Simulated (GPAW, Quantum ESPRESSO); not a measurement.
# O K-edge XANES of SrCoO3 (Pm-3m), part 4 of 4

Do two independent programs agree on the O K edge of SrCoO3 (Pm-3m)? The same cell and functional are run with XSpectra and with GPAW.

Quantum ESPRESSO 7.5 and GPAW 26.7.0; core-hole supercells, plane-wave PAW LDA.

So far. Step 10 (Ground state of the crystal (GPAW)): The mesh shows no gap, so the system is treated as a metal and the core electron is put at the Fermi level (neutral cell). Step 11 (Spectrum without a core hole, O atom 3 (GPAW)): Main maxima below 24 eV (height): 0.3 eV (2.52), 1.7 eV (1.34), 8.9 eV (1.54), 15.2 eV (1.90) and 22.6 eV (0.82). 

### 13. Spectrum with XCH, O atom 3 (GPAW)

Level of this step: X-ray absorption from dipole matrix elements to empty bands, plane-wave PAW LDA (GPAW).

The holes are 5.4 Å apart. The excited electron is kept in the cell, where it fills the lowest empty states and screens the hole. After the field has converged, empty bands are computed with the density fixed and the dipole matrix elements are summed.

Contents of xas.py:

```python
import numpy as np
from ase import Atoms
from ase.parallel import parprint, paropen
from gpaw import GPAW, PW, FermiDirac, Mixer, MixerDif, setup_paths
from gpaw.test import gen
setup_paths.insert(0, '.')
gen('O', name='fch1s', xcname='LDA', corehole=(1, 0, 1), write_xml=True)
from gpaw.mpi import world
world.barrier()

atoms = Atoms('Sr2Co2O6',
    cell=[[3.8289, 0, 3.8289],
     [0, 3.8289, 3.8289],
     [0, -3.8289, 3.8289]],
    scaled_positions=[[0, 0, 0],
     [0, 0.5, 0.5],
     [0.5, 0.25, 0.75],
     [0.5, 0.75, 0.25],
     [0.5, 0, 0],
     [0.5, 0.5, 0.5],
     [0, 0.5, 0],
     [0, 0, 0.5],
     [0.5, 0, 0.5],
     [0.5, 0.5, 0]],
    magmoms=[0.0, 0.0, 3.0, 3.0, 0.0, 0.0, 0.0, 0.0, 0.0, 0.0],
    pbc=True)
atoms.calc = calc = GPAW(legacy_gpaw=True, mode=PW(500), xc='LDA', setups={4: 'fch1s'},
    kpts={'size': (5, 5, 5), 'gamma': True}, occupations=FermiDirac(0.1),
    charge=-1, mixer=MixerDif(0.05, 8, 50), maxiter=150,
    convergence={'density': 0.0001}, txt='scf.txt')
energy = atoms.get_potential_energy() + calc.get_reference_energy()
ef = calc.get_fermi_level()
out = dict(energy=energy, fermi=ef, forces=atoms.get_forces().tolist(), magmoms=atoms.get_magnetic_moments().tolist())
parprint(f'all-electron energy {energy:.4f} eV, Fermi level {ef:.4f} eV')
ev = np.array([[calc.get_eigenvalues(k, s) for k in range(len(calc.get_ibz_k_points()))] for s in range(calc.get_number_of_spins())])
out['homo'], out['lumo'], out['counts'] = ev[ev < ef].max(), ev[ev > ef].min(), sorted(set((ev < ef).sum((0, 2)).tolist()))
out['filled'] = (ev[:, 0] < ef).sum(1).tolist()

from ase.units import Ha
from gpaw.xas import dipole_matrix_elements
nb = int(calc.get_number_of_electrons() / 2) + 80
top, nb = nb, nb + 8 + nb // 12
nscf = calc.fixed_density(kpts={'size': (6, 6, 6), 'gamma': True}, nbands=nb,
    convergence={'bands': top, 'eigenstates': 1e-5}, maxiter=60, txt='nscf.txt')
cell = atoms.cell.array
ops = [cell.T @ U.T @ np.linalg.inv(cell.T) for U in nscf.wfs.kd.symmetry.op_scc]
E = np.arange(-6, 34, 0.1)
fwhm = np.interp(E, [4, 25], [0.9, 3.5])
Y, X, zero, highest = 0, 0, 1e9, 1e9
for spin in range(nscf.get_number_of_spins()):
    wfs = nscf.wfs
    A = dipole_matrix_elements(wfs.setups[4])
    eps = np.zeros((wfs.kd.nibzkpts, nb))
    d = np.zeros((3, A.shape[1], wfs.kd.nibzkpts, nb), complex)
    for kpt in wfs.kpt_u:
        if kpt.s == spin and 4 in kpt.P_ani:
            eps[kpt.k] = kpt.eps_n * Ha
            d[:, :, kpt.k] = (kpt.weight * wfs.nspins / 2) ** 0.5 * np.inner(A, kpt.P_ani[4])
    world.sum(eps)
    world.sum(d)
    T = np.einsum('amkn,bmkn->abkn', d, d.conj()).real
    T = sum(np.einsum('ai,ijkn,bj->abkn', R, T, R) for R in ops) / len(ops)
    empty = eps > ef
    zero, highest = min(zero, eps[empty].min()), min(highest, eps[:, top - 1].min())
    lines = [(eps, T, empty)] if spin == 0 else lines + [(eps, T, empty)]
for eps, T, empty in lines:
    f = np.einsum('aakn->akn', T).reshape(3, -1)
    x = eps.ravel() - zero
    w = np.interp(x, E, fwhm) / 2.35482
    g = np.exp(-0.5 * ((E[:, None] - x) / w) ** 2) / (w * (2 * np.pi) ** 0.5)
    Y = Y + (f * empty.ravel()) @ g.T
    X = X + (f * ~empty.ravel()) @ g.T
out.update(E=E.round(2).tolist(), xas=Y.tolist(), xes=X.tolist(), zero=zero, valid=highest - zero, nk=len(eps), nb=nb)
for i in range(0, len(E), 10):
    parprint(f'{E[i]:7.2f}', *(f'{v:10.3e}' for v in Y[:, i]))
import json
with paropen('out.json', 'w') as f:
    json.dump(out, f)
```

Command:

```bash
> OMP_NUM_THREADS=1 mpirun -n 4 gpaw python xas.py
```

Numbers of over 12 decimals in the logs are rounded to 6 here.

Log:

```text
Input parameters:
  charge: -1
  convergence: {density: 0.0001}
  kpts: {gamma: True,
         size: (5, 5, 5)}
  maxiter: 150
  mixer: {backend: pulay,
          beta: 0.05,
          method: difference,
          nmaxold: 8,
          weight: 50}
  mode: {ecut: 500.0,
         name: pw}
  occupations: {fixmagmom: False,
                name: fermi-dirac,
                width: 0.1}
  setups: {4: fch1s}

Initialize ...

[... PAW data sets ...]

Reference energy: -260086.785220  # eV

Spin-polarized calculation.
Initial magnetic moment: 6.000000

[... convergence settings ...]
Symmetries present (total): 8
  [... symmetry matrices ...]

125 k-points: 5 x 5 x 5 Monkhorst-Pack grid
27 k-points in the irreducible part of the Brillouin zone
       k-points in crystal coordinates                weights
   0:     0.00000000    0.00000000    0.00000000          1/125
   1:     0.00000000    0.20000000   -0.20000000          2/125
   2:     0.00000000    0.20000000    0.00000000          4/125
   3:     0.00000000    0.20000000    0.20000000          2/125
   4:     0.00000000    0.40000000   -0.40000000          2/125
   5:     0.00000000    0.40000000   -0.20000000          4/125
   6:     0.00000000    0.40000000    0.00000000          4/125
   7:     0.00000000    0.40000000    0.20000000          4/125
   8:     0.00000000    0.40000000    0.40000000          2/125
   9:     0.20000000   -0.40000000   -0.40000000          2/125
          ...
  26:     0.40000000    0.40000000    0.40000000          4/125

Wave functions: Plane wave expansion
  Cutoff energy: 500.000 eV
  Number of coefficients (min, max): 2741, 2869
  Pulay-stress correction: 0.000000 eV/Ang^3 (de/decut=0.000000)
  Using FFTW library
  Wavefunction extrapolation:
    Improved wavefunction reuse through dual PAW basis

Occupation numbers: Fermi-Dirac:
  width: 0.1000  # eV

Eigensolver
   Davidson(niter=2)

Densities:
  Coarse grid: 28*28*28 grid
  Fine grid: 56*56*56 grid
  Total Charge: 0.000000

Density mixing:
  Method: difference
  Backend: pulay
  Linear mixing parameter: 0.05
  old densities: 8
  Width of damping distribution: 1.1
  Damping of long wavelength oscillations: 50

[... Hamiltonian set-up ...]
Number of atoms: 10
Number of atomic orbitals: 52
Number of bands in calculation: 52
Number of valence electrons: 75
Bands to converge: occupied

... initialized

Initializing position-dependent things.

Density initialized from atomic densities
Creating initial wave functions:
  52 bands from LCAO basis set

               Co
             O
            Co O
         Sr
          O
            O
             O
       O
         Sr

Atomic positions and initial magnetic moments

Positions:
   0 Sr     0.000000    0.000000    0.000000    ( 0.0000,  0.0000,  0.0000)
   1 Sr     0.000000    0.000000    3.828900    ( 0.0000,  0.0000,  0.0000)
   2 Co     1.914450   -1.914450    5.743350    ( 0.0000,  0.0000,  3.0000)
   3 Co     1.914450    1.914450    5.743350    ( 0.0000,  0.0000,  3.0000)
   4 O      1.914450    0.000000    1.914450    ( 0.0000,  0.0000,  0.0000)
   5 O      1.914450    0.000000    5.743350    ( 0.0000,  0.0000,  0.0000)
   6 O      0.000000    1.914450    1.914450    ( 0.0000,  0.0000,  0.0000)
   7 O      0.000000   -1.914450    1.914450    ( 0.0000,  0.0000,  0.0000)
   8 O      1.914450   -1.914450    3.828900    ( 0.0000,  0.0000,  0.0000)
   9 O      1.914450    1.914450    3.828900    ( 0.0000,  0.0000,  0.0000)

Unit cell:
           periodic     x           y           z      points  spacing
  1. axis:    yes    3.828900    0.000000    3.828900    28     0.1367
  2. axis:    yes    0.000000    3.828900    3.828900    28     0.1579
  3. axis:    yes    0.000000   -3.828900    3.828900    28     0.1579

  Lengths:   5.414882   5.414882   5.414882
  Angles:   90.000000  60.000000  60.000000

[...]
iter:  14  -101.144433c  -3.17  -2.67    +4.2457
iter:  15  -101.151543c  -4.27  -2.88    +4.3791
iter:  16  -101.151326c  -4.14  -3.01    +4.4293
iter:  17  -101.151890c  -4.37  -3.24    +4.4159
iter:  18  -101.152771c  -4.54  -3.08    +4.3830
[...]
iter:  26  -101.150325c  -6.13  -3.87    +4.4204
iter:  27  -101.150360c  -6.21  -3.87    +4.4194
iter:  28  -101.150335c  -6.33  -3.90    +4.4190
iter:  29  -101.150346c  -6.67  -4.19c   +4.4189
iter:  30  -101.150359c  -6.90  -4.41c   +4.4186
iter:  31  -101.150374c  -7.54c -4.62c   +4.4194

Converged after 31 iterations.

Dipole moment: (-0.000000, -0.000000, -0.000000) |e|*Ang

Total magnetic moment: (0.000000, 0.000000, 4.419363)
Local magnetic moments:
   0 Sr ( 0.000000,  0.000000,  0.009404)
   1 Sr ( 0.000000,  0.000000,  0.009404)
   2 Co ( 0.000000,  0.000000,  1.736275)
   3 Co ( 0.000000,  0.000000,  1.736275)
   4 O  ( 0.000000,  0.000000, -0.122881)
   5 O  ( 0.000000,  0.000000,  0.054195)
   6 O  ( 0.000000,  0.000000,  0.119311)
   7 O  ( 0.000000,  0.000000,  0.119311)
   8 O  ( 0.000000,  0.000000,  0.119311)
   9 O  ( 0.000000,  0.000000,  0.119311)

Energy contributions relative to reference atoms: (reference = -260086.785220)

Kinetic:        +57.246096
Potential:      -56.823266
External:        +0.000000
XC:            -101.264379
Entropy (-ST):   -0.234622
Local:           -0.191514
SIC:             +0.000000
--------------------------
Free energy:   -101.267685
Extrapolated:  -101.150374

Spin contamination: 1.552269 electrons
Showing only first 2 kpts
                      Up                     Down
 Kpt  Band  Eigenvalues  Occupancy  Eigenvalues  Occupancy
  0    35      6.07118    0.99971      6.56861    0.95934
  0    36      6.07123    0.99971      6.65671    0.90720
  0    37      6.11565    0.99954      7.37380    0.00746
  0    38      6.11566    0.99954      7.37381    0.00746

  1    35      5.89670    0.99995      6.57188    0.95804
  1    36      5.89674    0.99995      7.28822    0.01738
  1    37      6.04400    0.99978      7.28822    0.01737
  1    38      6.04401    0.99978      7.33656    0.01079

Fermi level: 6.88470

No gap
No difference between direct/indirect transitions

Forces in eV/Ang:
  0 Sr   -0.00000    0.00000   -0.00000
  1 Sr   -0.00000    0.00000    0.00000
  2 Co    0.00000    2.75539    0.00000
  3 Co    0.00000   -2.75539    0.00000
  4 O     0.00000    0.00000   -0.00000
  5 O     0.00000    0.00000    0.00000
  6 O     0.00000    0.00000   -0.00000
  7 O     0.00000   -0.00000    0.00000
  8 O    -0.00000    0.00000   -0.00000
  9 O    -0.00000    0.00000   -0.00000
Scalar-relativistic atomic LDA calculation for O (Oxygen, Z=8)
Core hole in 1s state (1s occupation: 1.0)
300 radial gridpoints.
|------------------------------------------------|
|------------------------------------------------|
[... the atom generator's iteration count ...]

Energy contributions:
-------------------------
Kinetic:      +54.046737
XC:            -5.876031
Potential:   -102.458324
-------------------------
Total:        -54.287618

state      eigenvalue         ekin         rmax
-----------------------------------------------
1s^1.0 :   -21.731873    30.611423        0.127
2s^2.0 :    -1.594915     4.066245        0.801
2p^4.0 :    -1.067100     3.825706        0.682
-----------------------------------------------
(units: Bohr and Hartree)

Generating PAW setup
Kinetic energy of the core from tauc = 30.636371
Cutoffs:
rc(s)=1.300
rc(p)=1.130
rc(d)=1.170
rc(vbar)=1.300
rc(comp)=1.260
rc(nct)=1.300

Kinetic energy of the core states: 30.611423
Charge: 1.0
Core electrons: 1.0
Valence electrons: 6.0
Pseudo-core charge: 0.000198
Shape function alpha=6.299
Pseudo-electron charge 5.280306
state    eigenvalue         norm
--------------------------------
2s(2) :    -1.594915     1.065643
*s    :    -0.594915
2p(4) :    -1.067100     0.787205
*p    :    -0.067100
*d    :     0.000000
--------------------------------

Diagonalizing with gridspacing h=0.050

state   all-electron     PAW
-------------------------------
2s:      -1.594915    -1.596334
2p:      -1.067100    -1.073375
*d:                   -0.060686
*f:                   -0.013559
-------------------------------
all-electron energy -260187.9356 eV, Fermi level 6.8847 eV
  -6.00  8.819e-60  1.321e-59  8.819e-60
  -5.00  2.225e-43  4.378e-43  2.225e-43
  -4.00  6.206e-30  1.601e-29  6.206e-30
  -3.00  1.939e-19  6.461e-19  1.939e-19
  -2.00  6.935e-12  2.893e-11  6.935e-12
  -1.00  2.965e-07  1.494e-06  2.965e-07
  -0.00  1.740e-05  1.332e-04  1.740e-05
[...]
31.00  8.390e-05  7.012e-05  8.390e-05
  32.00  9.288e-05  7.080e-05  9.288e-05
  33.00  1.095e-04  7.668e-05  1.095e-04
```

The O K spectrum, O atom 3, excited-electron core hole (neutral cell) (energy from the lowest empty level; intensity scaled to a mean of 1 over the first 20 eV):

```
E (eV)  intensity
  -2.0       0.00
  -0.5       0.11
   1.0       0.91
   2.5       0.56
   4.0       0.02
   5.5       0.33
   7.0       1.70
   8.5       1.28
  10.0       0.71
  11.5       1.43
  13.0       2.01
  14.5       1.99
  16.0       1.07
  17.5       0.52
  19.0       0.56
  20.5       0.77
  22.0       0.91
  23.5       0.70
  25.0       0.50
  26.5       0.45
  28.0       0.50
  29.5       0.61
  31.0       0.66
```

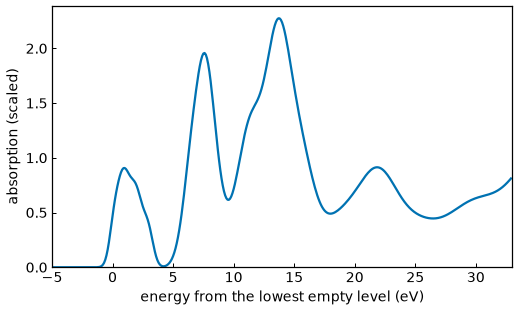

The O K edge, O atom 3, excited-electron core hole (neutral cell): main maxima at 7.6, 13.7 and 21.8 eV.

Main maxima below 24 eV (height): 1.0 eV (0.91), 7.6 eV (1.96), 13.7 eV (2.28) and 21.8 eV (0.91). 

The total-energy difference is 523.26 eV.

### 14. The two programs side by side

The line shapes differ (Lorentzian half width 0.4 eV up to 4 eV, rising linearly to 1.75 eV at 25 eV (not a setting of the program: the run's 0.4 eV curve was folded afterwards with a further Lorentzian above 4 eV), against Gaussian full width 0.9 eV up to 4 eV, rising linearly to 3.5 eV at 25 eV), so both get a further Gaussian of 1.5 eV full width before they are compared; the Lorentzian tails remain.

```csv
E (eV),XSpectra,GPAW
-2.00,0.08,0.00
-1.25,0.13,0.05
-0.50,0.28,0.24
0.25,0.54,0.57
1.00,0.72,0.78
1.75,0.73,0.74
2.50,0.61,0.55
3.25,0.44,0.29
4.00,0.33,0.11
4.75,0.39,0.15
5.50,0.65,0.46
6.25,1.05,1.01
7.00,1.41,1.54
7.75,1.50,1.65
8.50,1.28,1.29
9.25,1.04,0.88
10.00,1.03,0.84
10.75,1.19,1.10
11.50,1.37,1.40
12.25,1.52,1.67
13.00,1.68,1.96
13.75,1.74,2.10
14.50,1.58,1.91
15.25,1.33,1.51
16.00,1.08,1.09
16.75,0.86,0.77
17.50,0.72,0.58
18.25,0.66,0.53
19.00,0.66,0.57
19.75,0.68,0.66
20.50,0.72,0.77
21.25,0.76,0.85
22.00,0.76,0.88
22.75,0.71,0.82
23.50,0.64,0.70
24.25,0.58,0.59
25.00,0.53,0.51
25.75,0.51,0.47
26.50,0.49,0.46
27.25,0.50,0.47
28.00,0.52,0.51
28.75,0.54,0.56
29.50,0.57,0.60
30.25,0.58,0.64
31.00,0.59,0.67
31.75,0.61,0.71
```

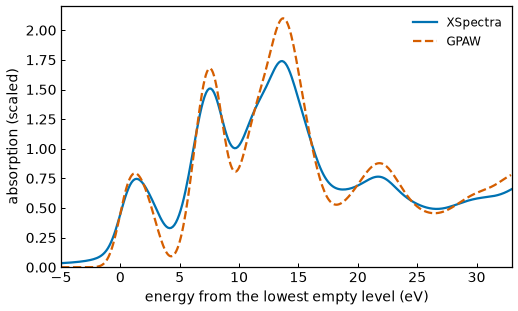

XSpectra and GPAW after a common extra broadening.

|  | XSpectra | GPAW |
| --- | --- | --- |
| k mesh of the spectrum | 8×8×8 | 6×6×6 |
| cutoff (eV) | 680 | 500 |
| highest intensity below 16 eV after the common broadening, eV (height) | 13.6 (1.74) | 13.7 (2.10) |
| zero, corrected photon energy (eV) | 523.1 | 523.3 |
| core time, hole field and spectrum | 68 min | – |

### 15. What the core hole does

XSpectra's curves. Both curves are counted from their own zero, so only the shift of weight within the empty states shows.

```
E (eV)  no hole   XCH
  -2.0     0.09  0.05
  -1.0     0.22  0.10
   0.0     1.30  0.42
   1.0     1.35  0.80
   2.0     1.23  0.69
   3.0     0.75  0.48
   4.0     0.29  0.18
   5.0     0.16  0.26
   6.0     0.23  0.79
   7.0     0.59  1.52
   8.0     1.16  1.77
   9.0     1.58  0.85
  10.0     0.96  0.76
  11.0     0.85  1.35
  12.0     1.10  1.44
  13.0     0.92  1.82
  14.0     1.39  2.50
  15.0     2.02  1.42
  16.0     1.78  1.25
  17.0     1.16  0.54
  18.0     0.64  0.51
  19.0     0.61  0.60
  20.0     0.55  0.60
  21.0     0.61  0.80
  22.0     0.77  1.31
  23.0     1.15  0.67
  24.0     0.59  0.53
  25.0     0.50  0.57
  26.0     0.42  0.40
  27.0     0.39  0.39
  28.0     0.33  0.50
  29.0     0.49  0.60
  30.0     0.46  0.62
  31.0     0.58  0.61
  32.0     0.43  0.50
```

With each curve scaled to its own mean, the area from −2 to 6 eV with the hole is 3.2 against 5.5, and the centre of weight from −1 to 20 eV moves by +0.6 eV (first and strongest maxima below 20 eV: 0.3 eV (1.82), 14.8 eV (2.07) and 16.3 eV (1.97) without the hole, 0.9 eV (0.80), 7.8 eV (1.92), 13.8 eV (2.74) and 15.6 eV (1.53) with it): the near-edge weight falls against the higher-lying part.

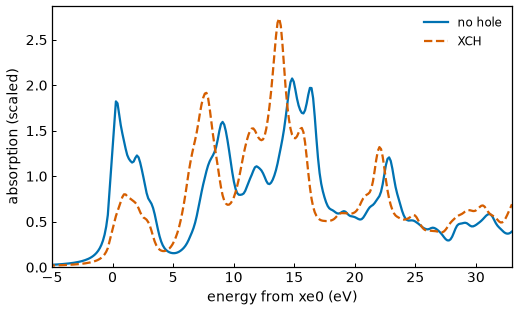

The O K edge with and without the core hole, each from its own zero; the highest intensity below 16 eV lies at 13.8 eV with the hole.

### 16. Outcome

* absorber and edge: O K, atom 3 of the ground-state input (counted from 1)
* surroundings: 2 Co at 1.91 Å (linear, site symmetry 4/mmm)
* highest intensity below 16 eV (XSpectra, narrow line): 13.8 eV above the zero, height 2.74
* photon energy of the zero, with the added terms: 523.1 eV (raw 531.9 eV; LDA puts this hole about 4 eV below PBE, itself good to a few eV)

What this shows: The two programs agree on where the features lie, less on their heights: 15 % r.m.s. remains over the first 14 eV after a relative shift of 0.0 eV, and their photon-energy zeros differ by 0.1 eV. What differs may come from the PAW partial waves, meshes, cutoffs and line shapes. In XSpectra the O K edge of atom 3, with 2 Co at 1.91 Å (linear, site symmetry 4/mmm), has its highest intensity of the first 16 eV at 13.8 eV above the zero, near 537 eV in photon energy (LDA puts this hole about 4 eV below PBE, itself good to a few eV), 2.7 times the mean level of the first 20 eV (Lorentzian half width 0.4 eV). In XSpectra: With each curve scaled to its own mean, the area from −2 to 6 eV with the hole is 3.2 against 5.5, and the centre of weight from −1 to 20 eV moves by +0.6 eV (first and strongest maxima below 20 eV: 0.3 eV (1.82), 14.8 eV (2.07) and 16.3 eV (1.97) without the hole, 0.9 eV (0.80), 7.8 eV (1.92), 13.8 eV (2.74) and 15.6 eV (1.53) with it): the near-edge weight falls against the higher-lying part. In GPAW: With each curve scaled to its own mean, the area from −2 to 6 eV with the hole is 2.9 against 5.7, and the centre of weight from −1 to 20 eV moves by +0.9 eV (first and strongest maxima below 20 eV: 0.3 eV (2.52), 8.9 eV (1.54) and 15.2 eV (1.90) without the hole, 1.0 eV (0.91), 7.6 eV (1.96) and 13.7 eV (2.28) with it): the near-edge weight falls against the higher-lying part. 3 further runs of this session are left out of this account as redundant. The unit cell's mesh shows no gap over 0.35 eV. That is right for a metallic compound; for a small-gap or correlated insulator it would be the fault of the functional or of the assumed magnetic order, and the hole would be screened too well. The spins start ferromagnetically in a simple order, which needn't be the measured one; gap and edge can depend on it. The holes are only 5.4 Å apart, so the shape is probably not converged with cell size; no larger cell was run here. Lifetime broadening is put in by hand, and intensities beyond about 20 eV depend on it and on the partial waves; weight that the partial waves miss at high energy is lost. The structure is a published determination, not relaxed.

[Banner, clock and machine lines of the logs are left out without a mark of their own.]

[Logs are printed without paths, hosts, clocks, repeated set-up lines and the standing remarks that a program may print on its own settings, such as how far it seeks lower states.]

[Hosts, paths, dates, database ids (printed as entryN), source tags and the programs' standing remarks are cut or masked in the printed files.]

[Lists of maxima count a maximum above −3 eV only where it reaches 4 % of the highest in the window and stands out from its surroundings by 2 % of it (1.5 % where it reaches 55 %); shoulders and weaker maxima are passed over, and of the rest the first, up to two pre-edge ones and the few strongest are named.]
